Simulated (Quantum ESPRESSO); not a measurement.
# Ti: relaxation of cell and atoms (part 1 of 2)

The run: relaxation of cell and atoms of Ti (P6₃/mmc, 2 atoms in the cell). Method and program: Kohn-Sham DFT of a periodic cell, PBEsol with D3, GBRV 1.5 PBEsol, no spin polarisation (Quantum ESPRESSO 7.5).

The structure derives from an entry of the Crystallography Open Database.

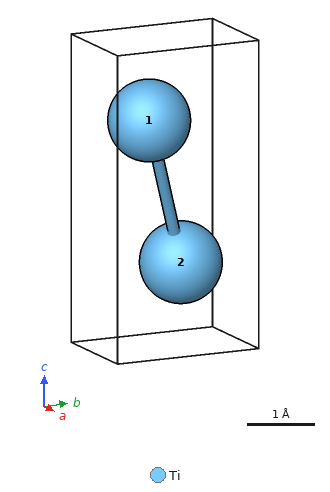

The structure as given in the input (ball-and-stick view of the cell of the calculation, seen slightly off an axis; atoms are numbered from 1 in the order of the input). An atom can appear more than once, as a periodic image. Near neighbours in the periodic cell (some may lie outside the picture): Ti has 12 Ti at 2.89 to 2.95 Å.

## Input
```
&CONTROL
  calculation = 'vc-relax'
  prefix = 'pwscf'
  outdir = './tmp'
  pseudo_dir = './pseudo'
  tprnfor = .true.
  tstress = .true.
  disk_io = 'low'
  nstep = 40
  forc_conv_thr = 0.0004
  etot_conv_thr = 1d-05
/
&SYSTEM
  ibrav = 0
  nat = 2
  ntyp = 1
  ecutwfc = 45
  ecutrho = 360
  nbnd = 19
  occupations = 'smearing'
  smearing = 'fd'
  degauss = 0.00367493
  vdw_corr = 'grimme-d3'
  dftd3_version = 3
/
&ELECTRONS
  conv_thr = 4d-10
  electron_maxstep = 120
  mixing_beta = 0.5
/
&IONS
  ion_dynamics = 'bfgs'
/
&CELL
  cell_dynamics = 'bfgs'
  press = 0
  press_conv_thr = 0.3
/
ATOMIC_SPECIES
Ti    47.8670 ti_pbesol_v1.4.uspp.F.UPF
CELL_PARAMETERS bohr
   5.5746920676    0.0000000000    0.0000000000
  -2.7873460338    4.8278249489    0.0000000000
   0.0000000000    0.0000000000    8.8439182632
ATOMIC_POSITIONS bohr
Ti     2.7873460341    1.6092749828    6.6329386974
Ti    -0.0000000003    3.2185499661    2.2109795658
K_POINTS automatic
10 10 6 0 0 0
```

Machine: 2 threads of Intel Xeon @ 2.70GHz, 189 GiB of memory available, shared host.

Command:
```bash
OMP_NUM_THREADS=1 mpirun -n 2 pw.x -nk 2 -in pw.in > pw.out
```

## The program's output
```
This program is part of the open-source Quantum ESPRESSO suite
     for quantum simulation of materials; please cite
         "P. Giannozzi et al., J. Phys.:Condens. Matter 21 395502 (2009);
         "P. Giannozzi et al., J. Phys.:Condens. Matter 29 465901 (2017);
         "P. Giannozzi et al., J. Chem. Phys. 152 154105 (2020);
          URL
     in publications or presentations arising from this work. More details at

     Message from routine setup:
     using ibrav=0 with symmetry is DISCOURAGED, use correct ibrav instead

     K-points division:     npool     =       2
     Subspace diagonalization in iterative solution of the eigenvalue problem:
     a serial algorithm will be used

     G-vector sticks info
     --------------------
     sticks:   dense  smooth     PW     G-vecs:    dense   smooth      PW
     Sum         769     379    121                27449     9715    1713

     Using Slab Decomposition

     bravais-lattice index     =            0
     lattice parameter (alat)  =       5.5747  a.u.
     unit-cell volume          =     238.0220 (a.u.)^3
     number of atoms/cell      =            2
     number of atomic types    =            1
     number of electrons       =        24.00
     number of Kohn-Sham states=           19
     kinetic-energy cutoff     =      45.0000  Ry
     charge density cutoff     =     360.0000  Ry
     scf convergence threshold =      4.0E-10
     mixing beta               =       0.5000
     number of iterations used =            8  plain     mixing
     energy convergence thresh.=      1.0E-05
     force convergence thresh. =      4.0E-04
     press convergence thresh. =      3.0E-01
     Exchange-correlation= SLA  PW   PSX  PSC
                           (   1   4  10   8   0   0   0)
     nstep                     =           40

     celldm(1)=   5.574692  celldm(2)=   0.000000  celldm(3)=   0.000000
     celldm(4)=   0.000000  celldm(5)=   0.000000  celldm(6)=   0.000000

     crystal axes: (cart. coord. in units of alat)
               a(1) = (   1.000000   0.000000   0.000000 )
               a(2) = (  -0.500000   0.866025   0.000000 )
               a(3) = (   0.000000   0.000000   1.586441 )

     reciprocal axes: (cart. coord. in units 2 pi/alat)
               b(1) = (  1.000000  0.577350 -0.000000 )
               b(2) = (  0.000000  1.154701  0.000000 )
               b(3) = (  0.000000 -0.000000  0.630342 )

     PseudoPot. # 1 for Ti read from file:
     ti_pbesol_v1.4.uspp.F.UPF
     Pseudo is Ultrasoft + core correction, Zval = 12.0
     Generated by new atomic code, or converted to UPF format
     Using radial grid of  851 points,  6 beta functions with:
                l(1) =   0
                l(2) =   0
                l(3) =   1
                l(4) =   1
                l(5) =   2
                l(6) =   2
     Q(r) pseudized with  6 coefficients,  rinner =    1.000   1.000   1.000
                                                       1.000   1.000

     atomic species   valence    mass     pseudopotential
     Ti               12.00    47.86700     Ti( 1.00)

     24 Sym. Ops., with inversion, found (12 have fractional translation)

   Cartesian axes

     site n.     atom                  positions (alat units)
         1        Ti     tau(   1) = (   0.5000000   0.2886751   1.1898305  )
         2        Ti     tau(   2) = (  -0.0000000   0.5773503   0.3966102  )

     --------------------------------------------
     DFT-D3 Dispersion Correction (3-body terms):
     --------------------------------------------
       Reference C6 values for interpolation:

         atom   Coordination number   C6
         Ti         0.000          2723.84
         Ti         1.830           604.00
         Ti         3.868           643.18

       Values used:

         atom   Coordination number  R0_AB[au]  C6      C8
         Ti        10.613            3.557    643.18  76289.64
         Ti        10.613            3.557    643.18  76289.64

         Molecular C6 ( Ry / a.u.^6 ) =      2572.71

     number of k points=    56  Fermi-Dirac smearing, width (Ry)=  0.0037
                       cart. coord. in units 2pi/alat
        k(    1) = (   0.0000000   0.0000000   0.0000000), wk =   0.0033333
        k(    2) = (   0.0000000   0.0000000   0.1050570), wk =   0.0066667
        k(    3) = (   0.0000000   0.0000000   0.2101140), wk =   0.0066667
        k(    4) = (   0.0000000   0.0000000  -0.3151709), wk =   0.0033333
        k(    5) = (   0.0000000   0.1154701   0.0000000), wk =   0.0200000
        k(    6) = (   0.0000000   0.1154701   0.1050570), wk =   0.0400000
        k(    7) = (   0.0000000   0.1154701   0.2101140), wk =   0.0400000
        k(    8) = (   0.0000000   0.1154701  -0.3151709), wk =   0.0200000
        k(    9) = (   0.0000000   0.2309401   0.0000000), wk =   0.0200000
        k(   10) = (   0.0000000   0.2309401   0.1050570), wk =   0.0400000
        k(   11) = (   0.0000000   0.2309401   0.2101140), wk =   0.0400000
        k(   12) = (   0.0000000   0.2309401  -0.3151709), wk =   0.0200000
        k(   13) = (   0.0000000   0.3464102   0.0000000), wk =   0.0200000
        k(   14) = (   0.0000000   0.3464102   0.1050570), wk =   0.0400000
        k(   15) = (   0.0000000   0.3464102   0.2101140), wk =   0.0400000
        k(   16) = (   0.0000000   0.3464102  -0.3151709), wk =   0.0200000
        k(   17) = (   0.0000000   0.4618802   0.0000000), wk =   0.0200000
        k(   18) = (   0.0000000   0.4618802   0.1050570), wk =   0.0400000
        k(   19) = (   0.0000000   0.4618802   0.2101140), wk =   0.0400000
        k(   20) = (   0.0000000   0.4618802  -0.3151709), wk =   0.0200000
        k(   21) = (   0.0000000  -0.5773503   0.0000000), wk =   0.0100000
        k(   22) = (   0.0000000  -0.5773503   0.1050570), wk =   0.0200000
        k(   23) = (   0.0000000  -0.5773503   0.2101140), wk =   0.0200000
        k(   24) = (   0.0000000  -0.5773503  -0.3151709), wk =   0.0100000
        k(   25) = (   0.1000000   0.1732051   0.0000000), wk =   0.0200000
        k(   26) = (   0.1000000   0.1732051   0.1050570), wk =   0.0400000
        k(   27) = (   0.1000000   0.1732051   0.2101140), wk =   0.0400000
        k(   28) = (   0.1000000   0.1732051  -0.3151709), wk =   0.0200000
        k(   29) = (   0.1000000   0.2886751   0.0000000), wk =   0.0400000
        k(   30) = (   0.1000000   0.2886751   0.1050570), wk =   0.0800000
        k(   31) = (   0.1000000   0.2886751   0.2101140), wk =   0.0800000
        k(   32) = (   0.1000000   0.2886751  -0.3151709), wk =   0.0400000
        k(   33) = (   0.1000000   0.4041452   0.0000000), wk =   0.0400000
        k(   34) = (   0.1000000   0.4041452   0.1050570), wk =   0.0800000
        k(   35) = (   0.1000000   0.4041452   0.2101140), wk =   0.0800000
        k(   36) = (   0.1000000   0.4041452  -0.3151709), wk =   0.0400000
        k(   37) = (   0.1000000   0.5196152   0.0000000), wk =   0.0400000
        k(   38) = (   0.1000000   0.5196152   0.1050570), wk =   0.0800000
        k(   39) = (   0.1000000   0.5196152   0.2101140), wk =   0.0800000
        k(   40) = (   0.1000000   0.5196152  -0.3151709), wk =   0.0400000
        k(   41) = (   0.2000000   0.3464102   0.0000000), wk =   0.0200000
        k(   42) = (   0.2000000   0.3464102   0.1050570), wk =   0.0400000
        k(   43) = (   0.2000000   0.3464102   0.2101140), wk =   0.0400000
        k(   44) = (   0.2000000   0.3464102  -0.3151709), wk =   0.0200000
        k(   45) = (   0.2000000   0.4618802   0.0000000), wk =   0.0400000
        k(   46) = (   0.2000000   0.4618802   0.1050570), wk =   0.0800000
        k(   47) = (   0.2000000   0.4618802   0.2101140), wk =   0.0800000
        k(   48) = (   0.2000000   0.4618802  -0.3151709), wk =   0.0400000
        k(   49) = (   0.2000000   0.5773503   0.0000000), wk =   0.0200000
        k(   50) = (   0.2000000   0.5773503   0.1050570), wk =   0.0400000
        k(   51) = (   0.2000000   0.5773503   0.2101140), wk =   0.0400000
        k(   52) = (   0.2000000   0.5773503  -0.3151709), wk =   0.0200000
        k(   53) = (   0.3000000   0.5196152   0.0000000), wk =   0.0200000
        k(   54) = (   0.3000000   0.5196152   0.1050570), wk =   0.0400000
        k(   55) = (   0.3000000   0.5196152   0.2101140), wk =   0.0400000
        k(   56) = (   0.3000000   0.5196152  -0.3151709), wk =   0.0200000

     Dense  grid:    27449 G-vectors     FFT dimensions: (  36,  36,  54)

     Smooth grid:     9715 G-vectors     FFT dimensions: (  24,  24,  40)

     Check: negative core charge=   -0.000016

     Initial potential from superposition of free atoms

     starting charge      21.9999, renormalised to      24.0000

     negative rho (up, down):  2.107E-03 0.000E+00
     Starting wfcs are   20 randomized atomic wfcs

     Self-consistent Calculation

     iteration #  1     ecut=    45.00 Ry     beta= 0.50
     Davidson diagonalization with overlap
     ethr =  1.00E-02,  avg # of iterations =  3.6

     negative rho (up, down):  2.254E-03 0.000E+00

     total energy              =    -238.01551839 Ry
     estimated scf accuracy    <       1.28762051 Ry

     iteration #  2     ecut=    45.00 Ry     beta= 0.50
     Davidson diagonalization with overlap
     ethr =  5.37E-03,  avg # of iterations =  2.7

     negative rho (up, down):  1.828E-03 0.000E+00

     total energy              =    -238.32698873 Ry
     estimated scf accuracy    <       0.01159939 Ry

     iteration #  3     ecut=    45.00 Ry     beta= 0.50
     Davidson diagonalization with overlap
     ethr =  4.83E-05,  avg # of iterations =  4.2

     negative rho (up, down):  1.385E-03 0.000E+00

     total energy              =    -238.33094760 Ry
     estimated scf accuracy    <       0.00297975 Ry

     iteration #  4     ecut=    45.00 Ry     beta= 0.50
     Davidson diagonalization with overlap
     ethr =  1.24E-05,  avg # of iterations =  3.9

     negative rho (up, down):  1.368E-03 0.000E+00

     total energy              =    -238.33163058 Ry
     estimated scf accuracy    <       0.00328032 Ry

     iteration #  5     ecut=    45.00 Ry     beta= 0.50
     Davidson diagonalization with overlap
     ethr =  1.24E-05,  avg # of iterations =  2.4

     negative rho (up, down):  1.359E-03 0.000E+00

     total energy              =    -238.33231095 Ry
     estimated scf accuracy    <       0.00000421 Ry

     iteration #  6     ecut=    45.00 Ry     beta= 0.50
     Davidson diagonalization with overlap
     ethr =  1.75E-08,  avg # of iterations =  4.6

     negative rho (up, down):  1.355E-03 0.000E+00

     total energy              =    -238.33233361 Ry
     estimated scf accuracy    <       0.00000487 Ry

     iteration #  7     ecut=    45.00 Ry     beta= 0.50
     Davidson diagonalization with overlap
     ethr =  1.75E-08,  avg # of iterations =  1.0

     negative rho (up, down):  1.352E-03 0.000E+00

     total energy              =    -238.33233057 Ry
     estimated scf accuracy    <       0.00000617 Ry

     iteration #  8     ecut=    45.00 Ry     beta= 0.50
     Davidson diagonalization with overlap
     ethr =  1.75E-08,  avg # of iterations =  2.5

     negative rho (up, down):  1.351E-03 0.000E+00

     total energy              =    -238.33233151 Ry
     estimated scf accuracy    <       0.00000011 Ry

     iteration #  9     ecut=    45.00 Ry     beta= 0.50
     Davidson diagonalization with overlap
     ethr =  4.63E-10,  avg # of iterations =  4.0

     negative rho (up, down):  1.351E-03 0.000E+00

     total energy              =    -238.33233160 Ry
     estimated scf accuracy    <       0.00000003 Ry

     iteration # 10     ecut=    45.00 Ry     beta= 0.50
     Davidson diagonalization with overlap
     ethr =  1.33E-10,  avg # of iterations =  1.0

     negative rho (up, down):  1.352E-03 0.000E+00

     total energy              =    -238.33233159 Ry
     estimated scf accuracy    <       0.00000001 Ry

[... 47 further cycles ...]
     iteration #  4     ecut=    45.00 Ry     beta= 0.50
     Davidson diagonalization with overlap
     ethr =  1.33E-05,  avg # of iterations =  3.4

     negative rho (up, down):  1.309E-03 0.000E+00

     total energy              =    -238.33746053 Ry
     estimated scf accuracy    <       0.00268914 Ry

     iteration #  5     ecut=    45.00 Ry     beta= 0.50
     Davidson diagonalization with overlap
     ethr =  1.12E-05,  avg # of iterations =  2.4

     negative rho (up, down):  1.295E-03 0.000E+00

     total energy              =    -238.33813581 Ry
     estimated scf accuracy    <       0.00001572 Ry

     iteration #  6     ecut=    45.00 Ry     beta= 0.50
     Davidson diagonalization with overlap
     ethr =  6.55E-08,  avg # of iterations =  3.9

     negative rho (up, down):  1.291E-03 0.000E+00

     total energy              =    -238.33814636 Ry
     estimated scf accuracy    <       0.00000023 Ry

     iteration #  7     ecut=    45.00 Ry     beta= 0.50
     Davidson diagonalization with overlap
     ethr =  9.47E-10,  avg # of iterations =  4.0

     negative rho (up, down):  1.289E-03 0.000E+00

     total energy              =    -238.33814572 Ry
     estimated scf accuracy    <       0.00000134 Ry

     iteration #  8     ecut=    45.00 Ry     beta= 0.50
     Davidson diagonalization with overlap
     ethr =  9.47E-10,  avg # of iterations =  4.1

     negative rho (up, down):  1.289E-03 0.000E+00

     total energy              =    -238.33814616 Ry
     estimated scf accuracy    <       0.00000011 Ry

     iteration #  9     ecut=    45.00 Ry     beta= 0.50
     Davidson diagonalization with overlap
     ethr =  4.51E-10,  avg # of iterations =  1.0

     negative rho (up, down):  1.289E-03 0.000E+00

     total energy              =    -238.33814611 Ry
     estimated scf accuracy    <       0.00000008 Ry

     iteration # 10     ecut=    45.00 Ry     beta= 0.50
     Davidson diagonalization with overlap
     ethr =  3.33E-10,  avg # of iterations =  2.7

     negative rho (up, down):  1.289E-03 0.000E+00

     total energy              =    -238.33814613 Ry
     estimated scf accuracy    <          1.9E-09 Ry

     iteration # 11     ecut=    45.00 Ry     beta= 0.50
     Davidson diagonalization with overlap
     ethr =  7.82E-12,  avg # of iterations =  2.6

     negative rho (up, down):  1.289E-03 0.000E+00

     total energy              =    -238.33814613 Ry
     estimated scf accuracy    <          3.4E-10 Ry

     iteration # 12     ecut=    45.00 Ry     beta= 0.50
     Davidson diagonalization with overlap
     ethr =  1.42E-12,  avg # of iterations =  2.5

     negative rho (up, down):  1.289E-03 0.000E+00

     total energy              =    -238.33814613 Ry
     estimated scf accuracy    <          2.3E-11 Ry

     iteration # 13     ecut=    45.00 Ry     beta= 0.50
     Davidson diagonalization with overlap
     ethr =  1.00E-13,  avg # of iterations =  3.2

     negative rho (up, down):  1.289E-03 0.000E+00

     End of self-consistent calculation

          k = 0.0000 0.0000 0.0000 (  1093 PWs)   bands (ev):

   -42.1270 -41.9402 -18.9264 -18.1219 -18.1219 -18.0257 -17.9941 -17.9941
     8.0188  11.4966  15.1622  15.1622  15.3297  15.3587  15.7249  15.7249
    16.0795  16.0795  17.7933

          k =-0.0000-0.0000 0.1084 (  1104 PWs)   bands (ev):

   -42.1147 -41.9529 -18.8686 -18.1134 -18.1134 -18.0889 -18.0028 -18.0028
     8.2686  11.4010  14.9498  15.0528  15.0528  15.1877  15.5852  15.5852
    16.3569  16.3569  17.8088

          k =-0.0000-0.0000 0.2167 (  1128 PWs)   bands (ev):

   -42.0809 -41.9875 -18.7091 -18.2593 -18.0902 -18.0902 -18.0263 -18.0263
     8.9723  10.9212  14.4253  14.8295  14.9653  14.9653  15.2953  15.2953
    16.8987  16.8987  17.7293

          k = 0.0000 0.0000-0.3251 (  1134 PWs)   bands (ev):

   -42.0344 -42.0344 -18.4869 -18.4869 -18.0583 -18.0583 -18.0583 -18.0583
     9.9719   9.9719  14.4600  14.4600  15.0518  15.0518  15.0518  15.0518
    17.4131  17.4131  17.4131

          k = 0.0000 0.1184-0.0000 (  1108 PWs)   bands (ev):

   -42.1140 -41.9352 -18.8988 -18.1779 -18.1406 -18.0522 -18.0376 -18.0011
     8.3154  11.7275  14.7127  14.7817  15.3785  15.5483  15.6900  15.9122
    15.9169  15.9180  17.8841

          k = 0.0000 0.1184 0.1084 (  1114 PWs)   bands (ev):

   -42.1022 -41.9474 -18.8459 -18.1676 -18.1314 -18.1254 -18.0323 -18.0106
     8.5571  11.6444  14.4122  14.7176  15.2247  15.2684  15.5910  15.7510
    16.2690  16.3227  17.8765
```

Run time: the PBEsol+D3 cell relaxation behind this (2 atoms in its input) took 96 s of wall time on 2 MPI ranks of Intel Xeon at 2.7 GHz. The machine was shared, so the time is rough.
